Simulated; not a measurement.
# Li: electrical resistivity against temperature

Li in the hexagonal space group P6₃/mmc, with a = 3.059 Å and c = 4.990 Å. Computed with PBEsol: phonons by linear response on 6 × 6 × 3 wavevectors and couplings interpolated to a 24 × 24 × 12 mesh, at the computed lattice constants.

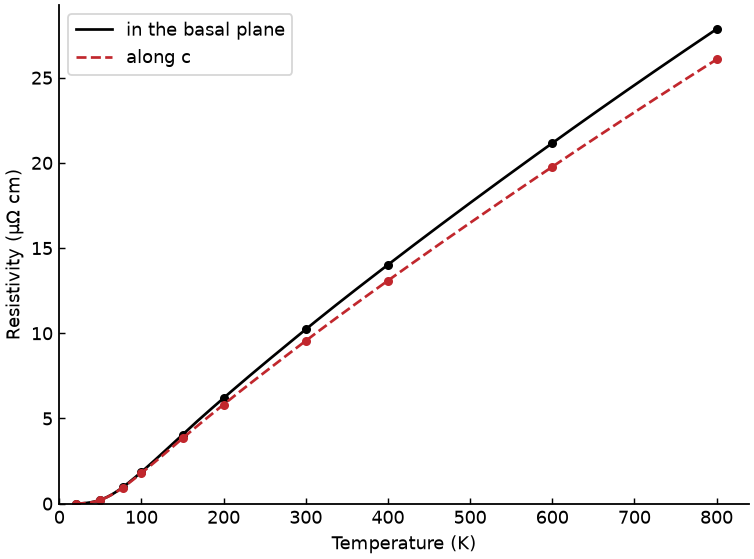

At 300 K scattering by phonons gives 10.2 μΩ cm in the basal plane and 9.56 μΩ cm along c. Above room temperature the resistivity in the basal plane rises as T to the power 1.02, in proportion to T, as the number of phonons does. Between the two finest meshes of electron states the mean over directions at 300 K still changes by 5 %. Impurities, defects and surfaces, which add to the resistivity of a real sample, are left out.

This is not the usual form of Li, which has the space group Im3̄m.

Run time: 10 min on 4 threads of Arm Neoverse V1, shared host (DFPT phonons and electron-phonon coupling, PBEsol, Li, 2 atoms, k-mesh 12×12×9, cutoff 420 eV, q-mesh 6×6×3, dense mesh 24×24×12).
